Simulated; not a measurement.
# B2H (doublet): r2SCAN, PBE0 over a scan of the distance B1–H3, 6-31G, part 2 of 3

Gaussian basis; 6-31G, all electrons in the functionals.

## 10. r2SCAN, 2.590 Å

Contents of in.yaml:

```yaml
crystal:
  periodic: [false, false, false]
  atoms:
    - {symbol: B, position_ang: [0.000000, 0.000000, -0.355763]}
    - {symbol: B, position_ang: [0.000000, 0.000000, -1.878475]}
    - {symbol: H, position_ang: [0.000000, 0.000000, 2.234237]}
basis:
  gaussian: {orbitals: 6-31G}
magnetization: {spin_polarized: true, initial_magnetization: 1}
hamiltonian: {xc: {name: r2SCAN}}
```

The run is started by

```console
> dft run in.yaml --threads 1 --pin off --events-out ev --progress --plain --max-ram 2393MiB
```

What it wrote, shortened:

```text
Functional definition: r2SCAN
  name "r2SCAN"
  cite "Furness, Kaplan, Ning, Perdew & Sun, J. Phys. Chem. Lett. 11, 8208 (2020) doi:10.1021/acs.jpclett.0c02405"
  cite "Furness, Kaplan, Ning, Perdew & Sun, J. Phys. Chem. Lett. 11, 9248 (2020) doi:10.1021/acs.jpclett.0c03077"
  parent r2scan
[...]
284 factors; integrals over basis functions are off by at most 1.5e-4 eV
[...]
mean field -1357.54012730 eV, -49.8886795046 hartree, gradient 1.6e-6 eV, S^2 2.356854; 15 other end points of the search recorded, 0 dependent functions left out
reference -1357.54013521 eV, -49.8886797953 hartree; 6, 5 occupied and 14, 15 virtual orbitals, 284 factors
Total energy: -1357.54013521 eV, -49.8886797953 hartree
```

Wall time 7 s (1 thread of Arm Neoverse V1, shared host).

From the report: ⟨S²⟩ of the determinant 2.357 (pure doublet: 0.75). The determinant is far from a pure spin state, so its energy mixes those of several spin states (harmless only where they are near-degenerate, as at dissociation).

From 1.177 Å: +370.7 kJ/mol.

## 11. r2SCAN, 3.197 Å

Contents of in.yaml:

```yaml
crystal:
  periodic: [false, false, false]
  atoms:
    - {symbol: B, position_ang: [0.000000, 0.000000, -0.558096]}
    - {symbol: B, position_ang: [0.000000, 0.000000, -2.080808]}
    - {symbol: H, position_ang: [0.000000, 0.000000, 2.638904]}
basis:
  gaussian: {orbitals: 6-31G}
magnetization: {spin_polarized: true, initial_magnetization: 1}
hamiltonian: {xc: {name: r2SCAN}}
```

Launched as before.

What it wrote, shortened:

```text
Functional definition: r2SCAN
  name "r2SCAN"
  cite "Furness, Kaplan, Ning, Perdew & Sun, J. Phys. Chem. Lett. 11, 8208 (2020) doi:10.1021/acs.jpclett.0c02405"
  cite "Furness, Kaplan, Ning, Perdew & Sun, J. Phys. Chem. Lett. 11, 9248 (2020) doi:10.1021/acs.jpclett.0c03077"
  parent r2scan
[...]
284 factors; integrals over basis functions are off by at most 1.5e-4 eV
[...]
mean field -1357.24963334 eV, -49.8780040483 hartree, gradient 3.3e-6 eV, S^2 2.479839; 12 other end points of the search recorded, 0 dependent functions left out
reference -1357.24964187 eV, -49.8780043618 hartree; 6, 5 occupied and 14, 15 virtual orbitals, 284 factors
Total energy: -1357.24964187 eV, -49.8780043618 hartree
```

It took 5.5 s on 1 thread of Arm Neoverse V1, shared host.

From the report: ⟨S²⟩ of the determinant 2.480 (pure doublet: 0.75). The determinant is far from a pure spin state, so its energy mixes those of several spin states (harmless only where they are near-degenerate, as at dissociation).

From 1.177 Å: +398.8 kJ/mol.

## 12. r2SCAN, 4.052 Å

Contents of in.yaml:

```yaml
crystal:
  periodic: [false, false, false]
  atoms:
    - {symbol: B, position_ang: [0.000000, 0.000000, -0.843096]}
    - {symbol: B, position_ang: [0.000000, 0.000000, -2.365808]}
    - {symbol: H, position_ang: [0.000000, 0.000000, 3.208904]}
basis:
  gaussian: {orbitals: 6-31G}
magnetization: {spin_polarized: true, initial_magnetization: 1}
hamiltonian: {xc: {name: r2SCAN}}
```

The command is unchanged.

What it wrote, shortened:

```text
Functional definition: r2SCAN
  name "r2SCAN"
  cite "Furness, Kaplan, Ning, Perdew & Sun, J. Phys. Chem. Lett. 11, 8208 (2020) doi:10.1021/acs.jpclett.0c02405"
  cite "Furness, Kaplan, Ning, Perdew & Sun, J. Phys. Chem. Lett. 11, 9248 (2020) doi:10.1021/acs.jpclett.0c03077"
  parent r2scan
[...]
284 factors; integrals over basis functions are off by at most 2.3e-4 eV
[...]
mean field -1357.17352563 eV, -49.8752071418 hartree, gradient 1.3e-5 eV, S^2 2.499090; 9 other end points of the search recorded, 0 dependent functions left out
reference -1357.17353483 eV, -49.8752074797 hartree; 6, 5 occupied and 14, 15 virtual orbitals, 284 factors
Total energy: -1357.17353483 eV, -49.8752074797 hartree
```

It took 4.7 s on 1 thread of Arm Neoverse V1, shared host.

From the report: ⟨S²⟩ of the determinant 2.499 (pure doublet: 0.75). The determinant is far from a pure spin state, so its energy mixes those of several spin states (harmless only where they are near-degenerate, as at dissociation).

From 1.177 Å: +406.1 kJ/mol.

## 13. PBE0, 0.953 Å

Contents of in.yaml:

```yaml
crystal:
  periodic: [false, false, false]
  atoms:
    - {symbol: B, position_ang: [0.000000, 0.000000, 0.189904]}
    - {symbol: B, position_ang: [0.000000, 0.000000, -1.332808]}
    - {symbol: H, position_ang: [0.000000, 0.000000, 1.142904]}
basis:
  gaussian: {orbitals: 6-31G}
magnetization: {spin_polarized: true, initial_magnetization: 1}
hamiltonian: {xc: {name: PBE0}}
output: {forces: true, orbitals: {seedname: orbitals}}
```

The command is unchanged.

What it wrote:

```text
Functional definition: PBE0
  name "PBE0"
  cite "Adamo & Barone, J. Chem. Phys. 110, 6158 (1999) doi:10.1063/1.478522"
  cite "Perdew, Burke & Ernzerhof, Phys. Rev. Lett. 77, 3865 (1996) doi:10.1103/PhysRevLett.77.3865"
  parent pbe
  parameter a = 0.25
  parameter kappa = 0.804
  parameter beta = 0.06672455060314922
  exchange = (1 - a)*pbe_x(kappa = kappa, mu = beta*pi^2/3) + a*exact_x
  correlation = pbe_c(beta = beta)
284 factors; integrals over basis functions are off by at most 1.3e-4 eV
mean field evaluation 1: about -1357.4584 eV, gradient 1.0e1 eV
mean field evaluation 2: about -1357.2963 eV, gradient 1.1e1 eV
mean field evaluation 4: about -1358.3215 eV, gradient 3.5e-1 eV
mean field evaluation 8: about -1358.3248 eV, gradient 1.5e-2 eV
mean field evaluation 16: about -1358.8961 eV, gradient 1.1e0 eV
mean field evaluation 32: about -1359.0454 eV, gradient 7.6e-3 eV
mean field evaluation 64: about -1359.0874 eV, gradient 1.3e0 eV
mean field evaluation 96: about -1358.9625 eV, gradient 1.0e0 eV
mean field -1359.11143181 eV, -49.9464238801 hartree, gradient 6.1e-6 eV, S^2 1.750498; 10 other end points of the search recorded, 0 dependent functions left out
the calculation of the forces begins
reference -1359.11145070 eV, -49.9464245745 hartree; 6, 5 occupied and 14, 15 virtual orbitals, 284 factors
Total energy: -1359.11145070 eV, -49.9464245745 hartree
Atom 0 at     0.000000     0.000000     0.189904 Å, force     0.000000    -0.000000   -10.783045 eV/Å
Atom 1 at     0.000000     0.000000    -1.332808 Å, force    -0.000000     0.000000    -0.356007 eV/Å
Atom 2 at     0.000000     0.000000     1.142904 Å, force    -0.000000     0.000000    11.139052 eV/Å
Dipole moment:     0.000000     0.000000     0.085437 e Å
```

It took 2.2 s on 1 thread of Arm Neoverse V1, shared host.

From the report: ⟨S²⟩ of the determinant 1.750 (pure doublet: 0.75). The determinant is far from a pure spin state, so its energy mixes those of several spin states (harmless only where they are near-degenerate, as at dissociation).

## 14. PBE0, 1.048 Å

Contents of in.yaml:

```yaml
crystal:
  periodic: [false, false, false]
  atoms:
    - {symbol: B, position_ang: [0.000000, 0.000000, 0.158237]}
    - {symbol: B, position_ang: [0.000000, 0.000000, -1.364475]}
    - {symbol: H, position_ang: [0.000000, 0.000000, 1.206237]}
basis:
  gaussian: {orbitals: 6-31G}
magnetization: {spin_polarized: true, initial_magnetization: 1}
hamiltonian: {xc: {name: PBE0}}
output: {orbitals: {seedname: orbitals}}
```

Launched as before.

What it wrote, shortened:

```text
Functional definition: PBE0
  name "PBE0"
  cite "Adamo & Barone, J. Chem. Phys. 110, 6158 (1999) doi:10.1063/1.478522"
  cite "Perdew, Burke & Ernzerhof, Phys. Rev. Lett. 77, 3865 (1996) doi:10.1103/PhysRevLett.77.3865"
  parent pbe
[...]
284 factors; integrals over basis functions are off by at most 1.8e-4 eV
[...]
mean field -1359.85456401 eV, -49.9737334850 hartree, gradient 2.7e-6 eV, S^2 1.750511; 14 other end points of the search recorded, 0 dependent functions left out
reference -1359.85458309 eV, -49.9737341859 hartree; 6, 5 occupied and 14, 15 virtual orbitals, 284 factors
Total energy: -1359.85458309 eV, -49.9737341859 hartree
```

Wall time 2.9 s (1 thread of Arm Neoverse V1, shared host).

From the report: ⟨S²⟩ of the determinant 1.751 (pure doublet: 0.75). The determinant is far from a pure spin state, so its energy mixes those of several spin states (harmless only where they are near-degenerate, as at dissociation).

## 15. PBE0, 1.177 Å

Contents of in.yaml:

```yaml
crystal:
  periodic: [false, false, false]
  atoms:
    - {symbol: B, position_ang: [0.000000, 0.000000, 0.115089]}
    - {symbol: B, position_ang: [0.000000, 0.000000, -1.407623]}
    - {symbol: H, position_ang: [0.000000, 0.000000, 1.292533]}
basis:
  gaussian: {orbitals: 6-31G}
magnetization: {spin_polarized: true, initial_magnetization: 1}
hamiltonian: {xc: {name: PBE0}}
output: {forces: true, orbitals: {seedname: orbitals}}
```

Launched as before.

What it wrote:

```text
Functional definition: PBE0
  name "PBE0"
  cite "Adamo & Barone, J. Chem. Phys. 110, 6158 (1999) doi:10.1063/1.478522"
  cite "Perdew, Burke & Ernzerhof, Phys. Rev. Lett. 77, 3865 (1996) doi:10.1103/PhysRevLett.77.3865"
  parent pbe
  parameter a = 0.25
  parameter kappa = 0.804
  parameter beta = 0.06672455060314922
  exchange = (1 - a)*pbe_x(kappa = kappa, mu = beta*pi^2/3) + a*exact_x
  correlation = pbe_c(beta = beta)
284 factors; integrals over basis functions are off by at most 2.3e-4 eV
mean field evaluation 1: about -1358.2535 eV, gradient 6.6e0 eV
mean field evaluation 2: about -1349.1142 eV, gradient 3.0e1 eV
mean field evaluation 4: about -1358.6849 eV, gradient 4.9e-1 eV
mean field evaluation 8: about -1358.6828 eV, gradient 5.3e-3 eV
mean field evaluation 16: about -1359.9073 eV, gradient 1.6e-1 eV
mean field evaluation 32: about -1360.0817 eV, gradient 4.6e-6 eV
mean field evaluation 64: about -1358.2535 eV, gradient 6.6e0 eV
mean field evaluation 96: about -1359.8000 eV, gradient 3.0e0 eV
mean field -1360.14637398 eV, -49.9844573033 hartree, gradient 4.6e-6 eV, S^2 1.750552; 9 other end points of the search recorded, 0 dependent functions left out
the calculation of the forces begins
reference -1360.14639349 eV, -49.9844580204 hartree; 6, 5 occupied and 14, 15 virtual orbitals, 284 factors
Total energy: -1360.14639349 eV, -49.9844580204 hartree
Atom 0 at     0.000000     0.000000     0.115089 Å, force    -0.000000    -0.000000     0.415893 eV/Å
Atom 1 at     0.000000     0.000000    -1.407623 Å, force     0.000000     0.000000    -0.469492 eV/Å
Atom 2 at     0.000000     0.000000     1.292533 Å, force     0.000000     0.000000     0.053600 eV/Å
Dipole moment:     0.000000     0.000000     0.068318 e Å
```

Wall time 1.9 s (1 thread of Arm Neoverse V1, shared host).

From the report: ⟨S²⟩ of the determinant 1.751 (pure doublet: 0.75). The determinant is far from a pure spin state, so its energy mixes those of several spin states (harmless only where they are near-degenerate, as at dissociation).

Orbitals, density, ELF and potential are computed afterwards from the orbital file.

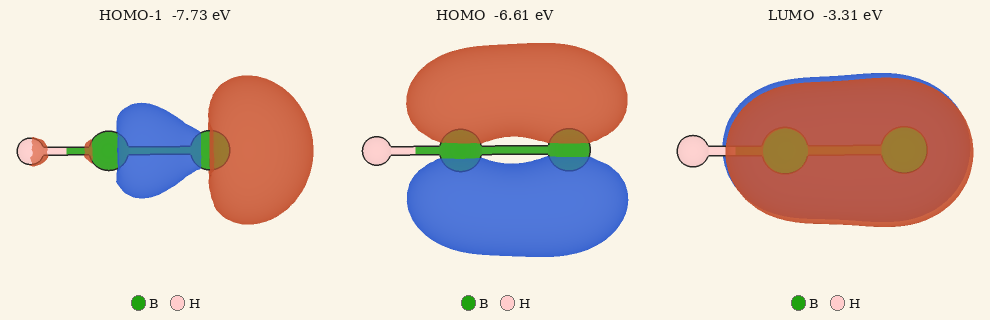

Frontier orbitals at PBE0/6-31G (alpha spin); each surface holds 70 % of the orbital's density, blue and red mark the sign.

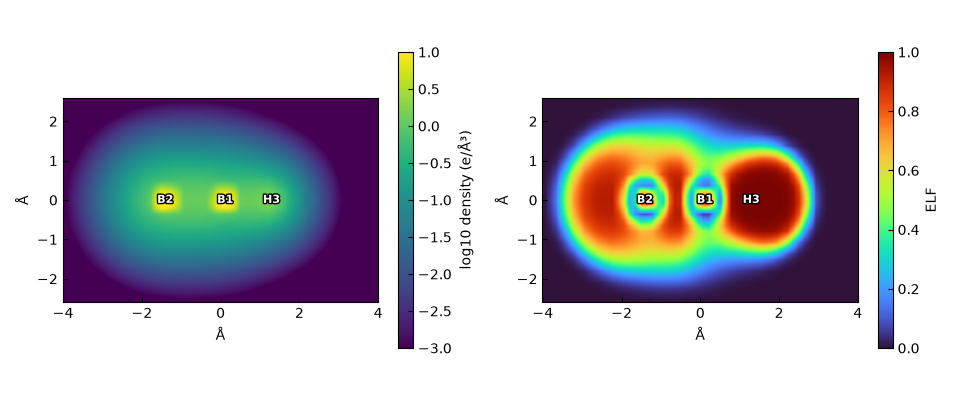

Density (left) and ELF (right) in a plane through or near 3 of the atoms.

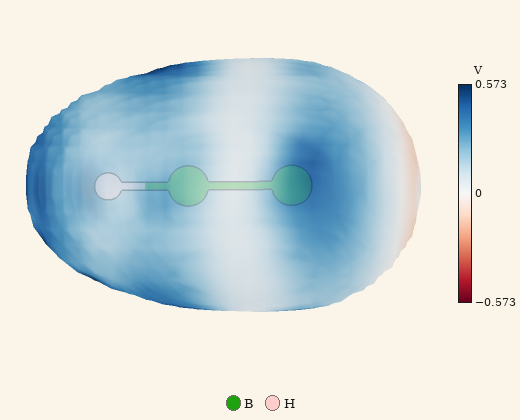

Electrostatic potential on the surface of density 0.002 e/bohr³; red is low, blue high. It runs from -0.09 V near B2 to 0.57 V near H3.

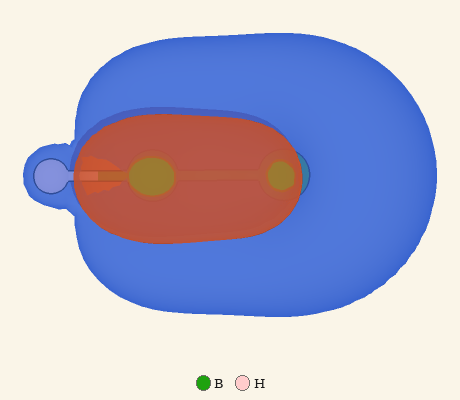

Spin density at ±0.02 e/Å³ (alpha excess blue, beta excess red).

## 16. PBE0, 1.306 Å

Contents of in.yaml:

```yaml
crystal:
  periodic: [false, false, false]
  atoms:
    - {symbol: B, position_ang: [0.000000, 0.000000, 0.072237]}
    - {symbol: B, position_ang: [0.000000, 0.000000, -1.450475]}
    - {symbol: H, position_ang: [0.000000, 0.000000, 1.378237]}
basis:
  gaussian: {orbitals: 6-31G}
magnetization: {spin_polarized: true, initial_magnetization: 1}
hamiltonian: {xc: {name: PBE0}}
output: {forces: true, orbitals: {seedname: orbitals}}
```

Same command.

What it wrote:

```text
Functional definition: PBE0
  name "PBE0"
  cite "Adamo & Barone, J. Chem. Phys. 110, 6158 (1999) doi:10.1063/1.478522"
  cite "Perdew, Burke & Ernzerhof, Phys. Rev. Lett. 77, 3865 (1996) doi:10.1103/PhysRevLett.77.3865"
  parent pbe
  parameter a = 0.25
  parameter kappa = 0.804
  parameter beta = 0.06672455060314922
  exchange = (1 - a)*pbe_x(kappa = kappa, mu = beta*pi^2/3) + a*exact_x
  correlation = pbe_c(beta = beta)
284 factors; integrals over basis functions are off by at most 2.5e-4 eV
mean field evaluation 1: about -1358.0715 eV, gradient 6.8e0 eV
mean field evaluation 2: about -1348.4987 eV, gradient 3.0e1 eV
mean field evaluation 4: about -1358.5381 eV, gradient 6.0e-1 eV
mean field evaluation 8: about -1358.5378 eV, gradient 8.1e-3 eV
mean field evaluation 16: about -1358.9573 eV, gradient 4.4e0 eV
mean field evaluation 32: about -1359.9084 eV, gradient 2.7e-5 eV
mean field evaluation 64: about -1359.5124 eV, gradient 1.1e0 eV
mean field evaluation 96: about -1359.9713 eV, gradient 2.2e-4 eV
mean field evaluation 128: about -1359.3130 eV, gradient 8.4e-1 eV
mean field -1359.97131444 eV, -49.9780239842 hartree, gradient 3.3e-6 eV, S^2 1.750648; 14 other end points of the search recorded, 0 dependent functions left out
the calculation of the forces begins
reference -1359.97133442 eV, -49.9780247181 hartree; 6, 5 occupied and 14, 15 virtual orbitals, 284 factors
Total energy: -1359.97133442 eV, -49.9780247181 hartree
Atom 0 at     0.000000     0.000000     0.072237 Å, force    -0.000000    -0.000000     3.003360 eV/Å
Atom 1 at     0.000000     0.000000    -1.450475 Å, force     0.000000    -0.000000    -0.510471 eV/Å
Atom 2 at     0.000000     0.000000     1.378237 Å, force     0.000000     0.000000    -2.492889 eV/Å
Dipole moment:     0.000000    -0.000000     0.053108 e Å
```

Run time: 3.2 s. Hardware: 1 thread of Arm Neoverse V1, shared host.

From the report: ⟨S²⟩ of the determinant 1.751 (pure doublet: 0.75). The determinant is far from a pure spin state, so its energy mixes those of several spin states (harmless only where they are near-degenerate, as at dissociation).

From 1.177 Å: +16.9 kJ/mol.

[end of part 2 of 3]
